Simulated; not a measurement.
# TiO₂: anisotropic transport of holes

Rutile (TiO₂) in the tetragonal space group P4₂/mnm, a = 4.592 Å and c = 2.957 Å. The plot compares the c axis with directions perpendicular to it, at 300 K. Bands from the unnamed code (PBEsol and spin–orbit coupling, 8 × 8 × 12 k-points) were interpolated to a fine mesh. Transport follows from them with one relaxation time τ for all states and with bands that stay as they are when carriers are added. The cell is the measured one.

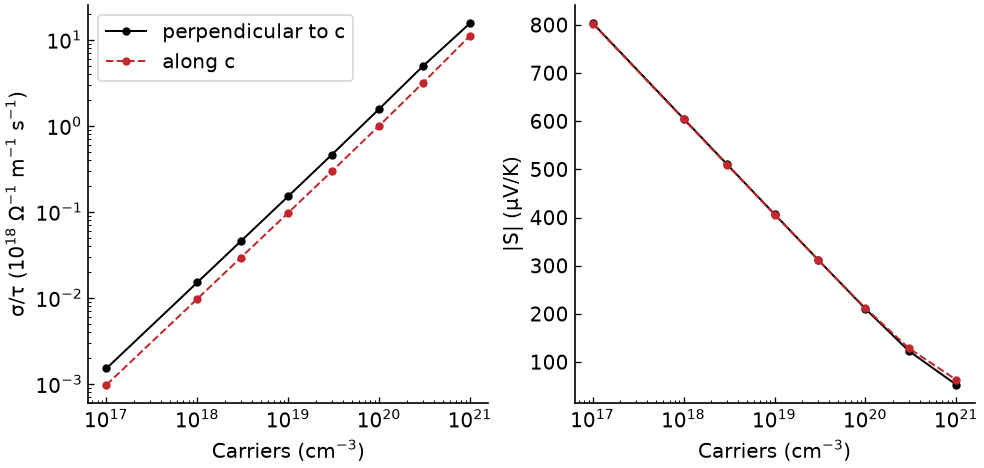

At 10²⁰ holes per cm³ σ/τ is 1.6 times as large perpendicular to c as along it, while |S| differs by 2 µV/K (210 perpendicular to c, 212 along it). The ratio is that of σ/τ; a relaxation time that depends on direction would change it.

Unless a measurement is named, the values are calculated.

Wall times in the study that this comes from, which may hold more runs than are used here (unnamed code, TiO2, 6 atoms, cutoff 420 eV), all on 4 threads of Arm Neoverse V1, shared host:

| run | level | k-mesh | dense mesh | wall time |
| --- | --- | --- | --- | --- |
| SCF | PBEsol | 4×4×6 | – | 0.81 s |
| relaxation of atoms | PBEsol | 6×6×10 | – | 5.8 s |
| SCF | PBEsol, spin-orbit | 6×6×10 | – | 15 s |
| SCF, dense-mesh levels and bands, from a saved state | PBEsol, spin-orbit | 6×6×10 | 8×8×12 | 54 s |
| SCF and states at listed k-points, from a saved state | PBEsol, spin-orbit | 6×6×10 | – | 74 s |
